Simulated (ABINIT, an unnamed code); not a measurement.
# CaS (Oldhamite): third-order response, part 3 of 3

Aim: Raman and infrared lines of CaS (Oldhamite).

ABINIT 10.8.3; DFT LDA, scalar-relativistic, plane waves, PseudoDojo norm-conserving pseudopotentials.

So far, mean static dielectric tensor (ions relaxed, fixed cell): step 6 (modes with the sum rule) 11.4.

The database entry behind the starting cell differs from later determinations by our own check (0.1 to 0.3 % short, probably kX units), so it need not match the best structure at ambient conditions.

## 8. A second program

The same cell, potentials and cutoff go through another code, on another k mesh. Its k mesh is centred on Γ.

This step: DFT LDA, scalar-relativistic, plane waves, PseudoDojo norm-conserving pseudopotentials (unnamed code).

Input file input.yaml:

```yaml
crystal:
  lattice:
    - [0.0, 2.7810536645, 2.7810536645]
    - [2.7810536645, 0.0, 2.7810536645]
    - [2.7810536645, 2.7810536645, 0.0]
  atoms:
    - { symbol: Ca, position: [0.0, 0.0, 0.0] }
    - { symbol: S, position: [0.5, 0.5, 0.5] }
kpoints:
  mp_grid: { grid: [8, 8, 8] }
hamiltonian:
  xc: lda
  pseudopotentials: { kind: nc, accuracy: standard }
scf:
  occupations: { method: fixed }
output:
  eigenvalues: true
basis:
  ecutwfc: 816.342
phonons:
  method: dfpt
  dielectric: true
  rigid_motions: translations
  raman: true
```

On the command line:

```console
$ dft run input.yaml --threads 4 --pin off --max-ram 8192MiB --backend cpu --events-out ev --progress --plain --runs-dir out
```

Output:

```text
Warning: basis.ecutwfc = 816.342 eV is below the records' recommended 979.609905 eV, and the density's cutoff is lower with it unless basis.ecutrho_ratio is high enough to keep the records' density cutoff: compare with a run at a higher cutoff
Engine: dft, x86_64-unknown-linux-gnu
Pseudopotentials: kind: nc
Pseudopotential: Ca, nc, valence charge 10, recommended cutoff 979.609905 eV (normal), Ca.nc.paw (PseudoDojo's, or run here from an input of PseudoDojo's; its table is named by hamiltonian.pseudopotentials.accuracy)
Pseudopotential: S, nc, valence charge 6, recommended cutoff 734.707429 eV (normal), S.nc.paw (PseudoDojo's, or run here from an input of PseudoDojo's; its table is named by hamiltonian.pseudopotentials.accuracy)
Functional definition: SPW92
  exchange = slater_x
  correlation = pw_c
Crystal: 2 atoms, lattice volume = 43.019 Å³
Basis set: ecut = 816.342 eV, 2229 PW (Γ), exchange–correlation on 80×80×80 points (8 copies of the dense FFT grid, shifted against one another)
Bands: 12, of which v1, the nominal top of the filled ones, is band 8 counted from 1 (7 counted from 0)
Symmetry: 48 space group operations
k-points: 59 of 512 (irreducible under 8 space group operations, time reversal used)
Non-local potential: Ca, projectors of the file, l = 0: 2, l = 1: 2, l = 2: 2
Non-local potential: S, projectors of the file, l = 0: 2, l = 1: 2, l = 2: 2
Initial density: superposition of atomic densities (chi_scale 0.1, normalization cell, long waves kept (reshape's long-wave potential 0.00 eV rms))
Initial wavefunctions: pseudopotential atomic-orbital guess
Functional: x = slater, c = lda
SCF iter   1: F=—  HF=-1358.220366 eV  |F-HF|=—  |Δ(HF+E_count)|=         —  Δρ=4.11e-2  dr2=9.38e-1  ethr=3.10e-3  ⟨swp⟩=6.6  Hψ=4859  notcnv=0  defer=86
preconditioner: auto → none  [insulator: Δε(μ)=1.384 eV  Ē_g=8.463 eV  n_scr=14 (ndim 8)  ℏωp=16.0 eV  f_vac=0.000  ε∞_Penn≈4.6]
SCF iter   2: F=—  HF=-1357.875338 eV  |F-HF|=—  |Δ(HF+E_count)|=   3.45e-1  Δρ=1.45e-2  dr2=1.15e-1  ethr=3.10e-3  ⟨swp⟩=3.7  Hψ=2140  notcnv=0  defer=68
SCF iter   3: F=—  HF=-1357.848501 eV  |F-HF|=—  |Δ(HF+E_count)|=   2.68e-2  Δρ=6.18e-3  dr2=1.20e-2  ethr=7.20e-4  ⟨swp⟩=2.5  Hψ=1082  notcnv=0  defer=95
SCF iter   4: F=—  HF=-1357.847005 eV  |F-HF|=—  |Δ(HF+E_count)|=   1.50e-3  Δρ=2.18e-3  dr2=1.89e-3  ethr=7.47e-5  ⟨swp⟩=3.0  Hψ=937  notcnv=0  defer=112
SCF iter   5: F=—  HF=-1357.846742 eV  |F-HF|=—  |Δ(HF+E_count)|=   2.62e-4  Δρ=3.40e-4  dr2=4.11e-5  ethr=1.18e-5  ⟨swp⟩=4.0  Hψ=1348  notcnv=0  defer=112
SCF iter   6: F=—  HF=-1357.846745 eV  |F-HF|=—  |Δ(HF+E_count)|=   3.04e-6  Δρ=2.60e-5  dr2=3.70e-7  ethr=2.57e-7  ⟨swp⟩=2.4  Hψ=1164  notcnv=0  defer=110
SCF iter   7: F=—  HF=-1357.846744 eV  |F-HF|=—  |Δ(HF+E_count)|=   1.29e-6  Δρ=1.66e-6  dr2=8.37e-10  ethr=2.31e-9  ⟨swp⟩=2.0  Hψ=963  notcnv=0  defer=33
SCF iter   8: F=-1357.846744 eV  HF=-1357.846744 eV  |F-HF|=5.53e-11  |Δ(HF+E_count)|=  6.28e-10  Δρ=3.36e-7  dr2=6.69e-11  ethr=1.00e-12  ⟨swp⟩=13.1  Hψ=6819  notcnv=0
SCF 1 converged in 8 iterations: F = -1357.846744 eV  dr2 = 6.69e-11
DFPT response loops at Γ: preconditioner auto → none (the input reference at scf.mixing.eps_inf says where Resta's filter doesn't serve); β = 0.50; Broyden in place of MSR1
── the response to a field inside a basis, on 10×10×10 k-points: an SCF that follows is theirs, and a resumed run solves both again ──
Bands: 9, of which v1, the nominal top of the filled ones, is band 8 counted from 1 (7 counted from 0)
k-points: 110 of 1000 (irreducible under 12 space group operations)
Initial density: handed on by an earlier stage of this run
Initial wavefunctions: pseudopotential atomic-orbital guess (no wavefunctions were taken with the density)
Eigensolver: Dense (110 Hₖ)
SCF iter   1: F=—  HF=-1357.846722 eV  |F-HF|=—  |Δ(HF+E_count)|=         —  Δρ=3.14e-4  dr2=2.89e-6  ethr=1.00e-1
preconditioner: auto → none  [insulator: Δε(μ)=2.115 eV  Ē_g=14.717 eV  n_scr=14 (ndim 8)  ℏωp=21.2 eV  f_vac=0.000  ε∞_Penn≈3.1]
SCF iter   2: F=—  HF=-1357.846723 eV  |F-HF|=—  |Δ(HF+E_count)|=   1.14e-6  Δρ=1.55e-4  dr2=6.80e-7  ethr=1.80e-8
SCF iter   3: F=—  HF=-1357.846724 eV  |F-HF|=—  |Δ(HF+E_count)|=   4.58e-7  Δρ=1.68e-5  dr2=1.19e-7  ethr=4.25e-9
SCF iter   4: F=—  HF=-1357.846724 eV  |F-HF|=—  |Δ(HF+E_count)|=   3.73e-8  Δρ=1.32e-6  dr2=1.53e-10  ethr=7.41e-10
SCF iter   5: F=-1357.846724 eV  HF=-1357.846724 eV  |F-HF|=1.14e-12  |Δ(HF+E_count)|=  2.98e-11  Δρ=2.75e-7  dr2=5.64e-12  ethr=1.00e-12
SCF 1 converged in 5 iterations: F = -1357.846724 eV  dr2 = 5.64e-12
DFPT response loops at Γ: mixed as the last ones told, above
DFPT response loops at Γ: mixed as the last ones told, above
SCF converged after 8 iterations
Free energy (F): -1357.846744 eV
Harris-Foulkes:  -1357.846744 eV  (|F-HF|=5.53e-11)
Internal energy: -1357.846744 eV  (E = F + TS)
E sigma→0 (E₀):  -1357.846744 eV
Fermi energy:    6.578523 eV
--- Per-component energies (eV) ---
  E_band       = -122.991736
  E_kinetic    = 469.258063
  E_local      = -938.007243  (includes V_loc(G=0)·N_el)
  E_nonlocal   = 127.298083
  E_hartree    = 246.316488
  E_xc         = -286.302993
  E_vxc        = -274.173637  (∫ρ·V_xc dr)
  E_ewald      = -976.409142
  E_smearing   = -0.000000  (= −TS)
  E_closure    = 0.000000  (closes the sum)
  Σ components = -1357.846744   (vs F -1357.846744, Δ=0.00e0)
--- Band table (eV; the first three rows and the last of 59) ---
  k-point 0: bands = [... 4 lower, -4.9676, 6.5785, 6.5785, 6.5785, 10.5156, 10.5156, 10.5156, 10.9123]
  k-point 1: bands = [... 4 lower, -4.8360, 5.8436, 6.3073, 6.3073, 10.5590, 10.7693, 10.7693, 11.6832]
  k-point 2: bands = [... 4 lower, -4.5013, 4.5601, 5.7904, 5.7904, 10.7095, 11.4093, 11.4093, 12.8293]
  k-point 58: bands = [... 4 lower, -4.0961, 4.6226, 4.6226, 4.8371, 11.2872, 11.2872, 12.6047, 13.1538]
--- Phonons (Γ-DFPT): 2 representative perturbations + reference, on 59 of 512 k-points (Σ response iterations 6) ---
  k mesh reduced under 8 symmetry operations, with k and −k counted as one. Each operation leaves every solved perturbation unchanged. A smaller set is not considered because the run solves the response to a homogeneous field
  ASR residual: 3.204e-4 → 0.000e0 eV/Å²; symmetrization residual: 1.036e-6 eV/Å²
  ASR residual per site (eV/Å²): 4.95e-5 3.20e-4
  Γ frequencies (cm⁻¹): 0.00 0.00 0.00 242.61 242.61 242.61
  ε∞ (high-frequency dielectric tensor):
        5.402065    -0.000000    -0.000000
       -0.000000     5.402065     0.000000
       -0.000000     0.000000     5.402065
  ε⁰ (static dielectric tensor: ions relaxed, cell fixed):
       11.450732    -0.000000     0.000000
       -0.000000    11.450732    -0.000000
        0.000000    -0.000000    11.450732
  ε⁰ − ε∞ (ionic part):
        6.048666    -0.000000     0.000000
       -0.000000     6.048666    -0.000000
        0.000000    -0.000000     6.048666
  softest optical mode at Γ: 242.61 cm⁻¹; the repairs (sum rule, projections) moved no ω² at Γ by more than (1.66 cm⁻¹)²
  Born effective charges Z* (e; rows j = field, columns β = displacement):
    site 0:
         2.35459   -0.00000    0.00000
         0.00000    2.35459    0.00000
         0.00000   -0.00000    2.35459
    site 1:
        -2.35459    0.00000   -0.00000
        -0.00000   -2.35459   -0.00000
        -0.00000    0.00000   -2.35459
  Z* charge neutrality: 2.417e-4 e pre-enforcement
  solved inside a basis spanned on kpoints, on 10×10×10 k-points: ε∞ is read to err by 1.3e-2, Z* by 1.1e-2 e (field_mesh: kpoints solves on kpoints); Z* is corrected for what the basis lacks
  Raman tensors (in the event stream and the table raman_tensors.tsv): an entry may err by 8.3e-4 Å², one of the second-order susceptibility by 8.3e-20 pm/V (basis, points and sum rule); their sum over the sites missed zero by 8.197e-21 Å² ahead of its enforcement
  optical modes at Γ without the LO–TO term, one row a degenerate level:
      ω (cm⁻¹)  modes    IR ((D/Å)²/amu)  static Raman (Å⁴/amu)  depolarisation
        242.61      3            21.5432                 0.0000               —
  optical modes at Γ + LO–TO along q̂ = [1.0000, 0.0000, 0.0000]:
      ω (cm⁻¹)  modes    IR ((D/Å)²/amu)  static Raman (Å⁴/amu)  depolarisation
        242.61      2            14.3621                 0.0000               —
        353.23      1             7.1811                 0.0000               —
  optical modes at Γ + LO–TO along q̂ = [0.0000, 1.0000, 0.0000]:
      ω (cm⁻¹)  modes    IR ((D/Å)²/amu)  static Raman (Å⁴/amu)  depolarisation
        242.61      2            14.3621                 0.0000               —
        353.23      1             7.1811                 0.0000               —
  optical modes at Γ + LO–TO along q̂ = [0.0000, 0.0000, 1.0000]:
      ω (cm⁻¹)  modes    IR ((D/Å)²/amu)  static Raman (Å⁴/amu)  depolarisation
        242.61      2            14.3621                 0.0000               —
        353.23      1             7.1811                 0.0000               —
```

Elapsed: 1.8 min, on 4 threads of Intel Xeon at 2.70GHz, shared host; peak memory 0.96 GiB.

This step gave:

| Quantity | Value |
| --- | --- |
| sum-rule residual before enforcement | 3.20e-4 eV/Å² |
| miss of the charge sum rule | 2.42e-4 e |
| estimated error of the dielectric tensor | 0.01327 |
| estimated error of the Born charges | 0.01056 e |
| highest optical zone-centre mode (no LO-TO term) | 242.6 cm⁻¹ |
| lowest optical zone-centre mode | 242.6 cm⁻¹ |
| mean high-frequency dielectric constant | 5.402 |
| largest Born charge in size (third of the trace) | 2.355 e |
| mean static dielectric constant | 11.45 |

Transverse modes. Infrared lines, with heights relative to the strongest:

| position (cm⁻¹) | label | IR intensity ((D/Å)²/amu), degenerate modes summed, relative |
| --- | --- | --- |
| 243 | T1u | 100 |

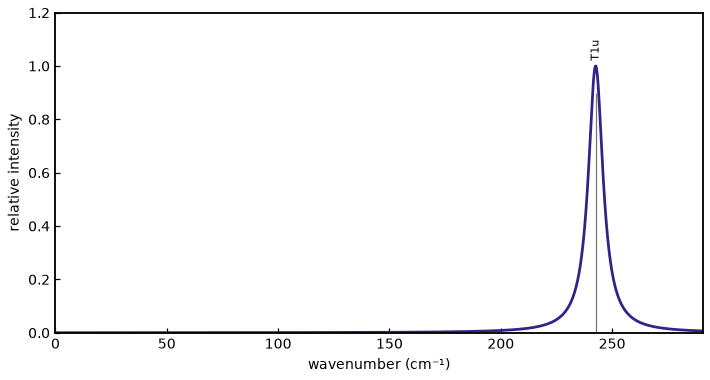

The infrared spectrum, broadened with Lorentzians of width 8 cm⁻¹; bars mark the lines.

## 9. Side by side: ABINIT PseudoDojo and the unnamed code, PseudoDojo

Worked out from the results:

```
root-mean-square difference : 0.07 cm⁻¹
largest difference          : 0.07 cm⁻¹
```

Frequencies side by side, by row:

| q (reciprocal lattice) | mode | ABINIT PseudoDojo (cm⁻¹) | unnamed code, PseudoDojo (cm⁻¹) |
| --- | --- | --- | --- |
| 0 0 0 | 1 | 0 | 0 |
| 0 0 0 | 2 | 0 | 0 |
| 0 0 0 | 3 | 0 | 0 |
| 0 0 0 | 4 | 242.7 | 242.6 |
| 0 0 0 | 5 | 242.7 | 242.6 |
| 0 0 0 | 6 | 242.7 | 242.6 |

The two runs side by side. Further quantities:

| quantity | ABINIT PseudoDojo | unnamed code, PseudoDojo |
| --- | --- | --- |
| mean ε∞ | 5.4 | 5.402 |
| largest Born charge in size (e; the first before, the second after the charge sum rule) | 2.354 | 2.355 |
| summed IR intensity ((D/Å)²/amu) | 21.53 | 21.54 |
| summed Raman activity (Å⁴/amu) | 0 | 0 |

At the zone centre the largest difference (acoustic modes at Γ apart) is 0.03 % of the highest mode.

## 10. Outcome

| Item | Value |
| --- | --- |
| space group after relaxation | Fm-3m |
| volume per atom | 21.5 Å³ |
| highest optical zone-centre mode (no LO-TO term) | 242.7 cm⁻¹ |
| highest mode moved by the LO-TO term | 353.2 cm⁻¹ |
| mean high-frequency dielectric constant | 5.4 |
| largest Born charge in size (third of the trace) | 2.35 e |
| mean static dielectric constant | 11.4 |
| imaginary optical modes at the zone centre (no q mesh in this session) | none |
| largest difference from the unnamed code, PseudoDojo | 0.07 cm⁻¹ |

In words: No mode is Raman active in this structure; the strongest infrared line lies at 243 cm⁻¹. At the LDA level the optical modes of CaS (Oldhamite) at the zone centre (no LO-TO term) lie at 243 cm⁻¹. Along the directions run, the highest mode that the macroscopic field moves lies at 353 cm⁻¹. Lattice motion raises the mean dielectric constant from 5.4 to 11.44. The Born charge of Ca is 2.354 e against a formal charge of +2, somewhat above it. The Lyddane-Sachs-Teller relation holds: (ωLO/ωTO)² is 2.12 and ε₀/ε∞ is 2.12. ABINIT PseudoDojo and the unnamed code, PseudoDojo agree to 0.07 cm⁻¹ (0.03 % of the highest mode compared) on all solved modes but the acoustic ones at Γ, without the LO-TO term. These are harmonic frequencies at zero temperature: anharmonic shifts and linewidths and thermal expansion are left out. The unnamed code warns that the cutoff lies 17 % under the one recommended for these files; agreement at one cutoff is not convergence.

[Host names and launcher messages were left out of these logs when they were recorded.]

[Logs are printed without paths, hosts, clocks, repeated set-up lines and the standing remarks that a program may print on its own settings, such as how far it seeks lower states.]

[Hosts, paths, dates, database ids (printed as entryN), source tags and the programs' standing remarks are cut or masked in the printed files.]
